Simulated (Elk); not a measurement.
**Hf: 6 runs along one coordinate**

System: Hf (P6₃/mmc, 2 atoms in the cell).
Method: Kohn-Sham DFT of a periodic cell, PBEsol, APW+lo converged, no spin polarisation (Elk 11.2.3 (patched build)).

The 6 runs differ only in the geometry, by an even scaling of the cell at fixed fractional positions. The structure derives from an entry of the Crystallography Open Database.

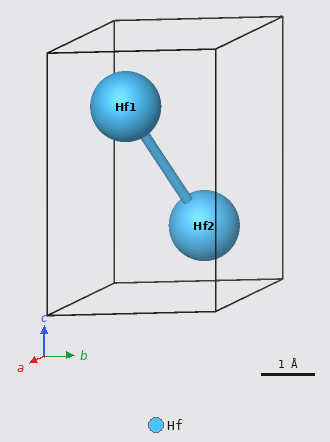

Figure 1. The structure of run 4 (ball-and-stick view of the cell of the calculation, seen slightly off an axis; atoms are numbered from 1 in the order of the input). An atom can appear more than once, as a periodic image.

## Input of run 4
```
tasks
  0

xctype
  22

rgkmax
  10.0

gmaxvr
  20.0

lmaxapw
  10

lmaxo
  10

nrmtscf
  1.5

nxlo
  2

lorbcnd
  .true.

nempty
  8

epspot
  1e-06

epsengy
  1e-05

maxscl
  120

stype
  3

swidth
  0.001837466

tforce
  .true.

sppath
  './'

avec
  6.08089454610 0.00000000000 0.00000000000
  -3.04044727296 5.26620915467 0.00000000000
  0.00000000000 0.00000000000 9.62115570267

atoms
  1
  'Hf.in'
  2
  0.6666666667 0.3333333333 0.7500000000   0.000 0.000 0.000
  0.3333333333 0.6666666667 0.2500000000   0.000 0.000 0.000

ngridk
  10 10 5
```

Command:
```bash
OMP_NUM_THREADS=2 elk
```

Run 2 differs from it as follows:
```diff
-  6.08089454610 0.00000000000 0.00000000000
-  -3.04044727296 5.26620915467 0.00000000000
-  0.00000000000 0.00000000000 9.62115570267
+  5.95924387942 0.00000000000 0.00000000000
+  -2.97962193971 5.16085658704 0.00000000000
+  0.00000000000 0.00000000000 9.42868073114
```

## Results, with one run withheld

```tsv
run	volume per atom (Å³)	free energy per atom, from the lowest run given (meV)
1	21.037	2.63
2	21.485	?
3	21.933	0.00
4	22.828	21.80
5	23.276	40.57
6	23.723	63.96
```

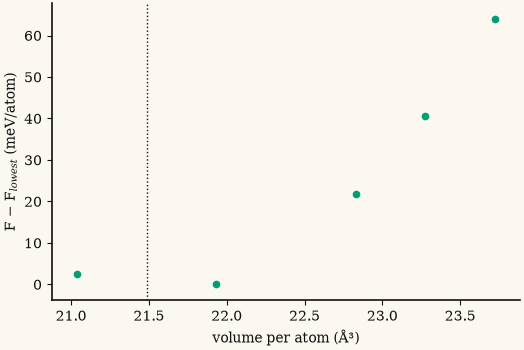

Figure 2. Free energy per atom of the runs given; the dotted line marks run 2.

Fit the runs given and predict run 2.

A cubic polynomial in V^(−2/3) (the Birch–Murnaghan form), fitted to the 5 runs given, misses them by at most 0.01 meV per atom. With x = V^(−2/3) − 0.12538 Å⁻², it reads F = 11.939 − 7674.1 x + 1.0554e+06 x² − 2.5185e+06 x³ (meV per atom). At run 2 it gives −2.02 meV per atom, and the run itself gives −2.01. The fit has its minimum at 21.567 Å³ per atom, where V d²F/dV² gives 113 GPa. Cell shape and fractional positions are held, so this is the stiffness under even scaling; the relaxed bulk modulus wasn't computed.

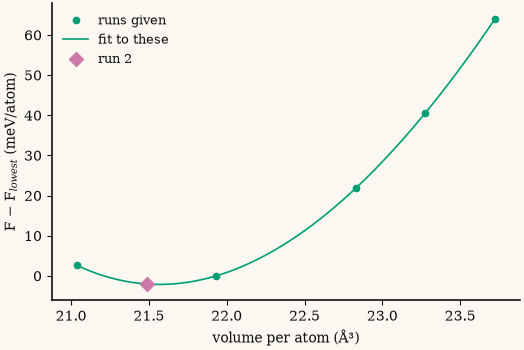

Figure 3. The fit and the withheld run.

## End of the output (run 2)
```
[...]



Charges :
 core                        :    92.00000000
 valence                     :    52.00000000
 interstitial                :    3.033652581
 muffin-tins (core leakage)
  species : 1 (Hf)
   atom 1                    :    70.48317371     ( -0.6919017821E-06)
   atom 2                    :    70.48317371     ( -0.6919017821E-06)
 total in muffin-tins        :    140.9663474
 total calculated charge     :    143.9999912
 total charge                :    144.0000000
 error                       :   0.8812325973E-05

┌──────────────────────────────┐
│ Self-consistent loop stopped │
└──────────────────────────────┘

Wrote STATE.OUT

Warning : forces can be off the total's slope at a low rgkmax or by a GGA

Forces :
 species :    1 (Hf)
  atom :    1
   Hellmann-Feynman          :    -0.00000000   -0.00000000    0.00000000
   IBS                       :     0.00000000    0.00000000    0.00000000
   total force               :     0.00000000    0.00000000    0.00000000
   total magnitude           :     0.00000000
  atom :    2
   Hellmann-Feynman          :    -0.00000000    0.00000000    0.00000000
   IBS                       :     0.00000000   -0.00000000    0.00000000
   total force               :    -0.00000000   -0.00000000    0.00000000
   total magnitude           :     0.00000000
```

Warnings of the run: forces can be off the total's slope: 2 to 8 per cent in diamond at rgkmax 7 and under, 4e-4 Ha/bohr in iron by PBE: check them with a larger rgkmax. Spin–orbit coupling is left out, which matters for Hf.

Run times: 6 timed runs behind this (PBEsol equation of state; inputs of 2 atoms) took 84 to 89 s of wall time each (median 87 s), on 2 threads of Arm Neoverse V1. The hosts were shared, so the times are rough.
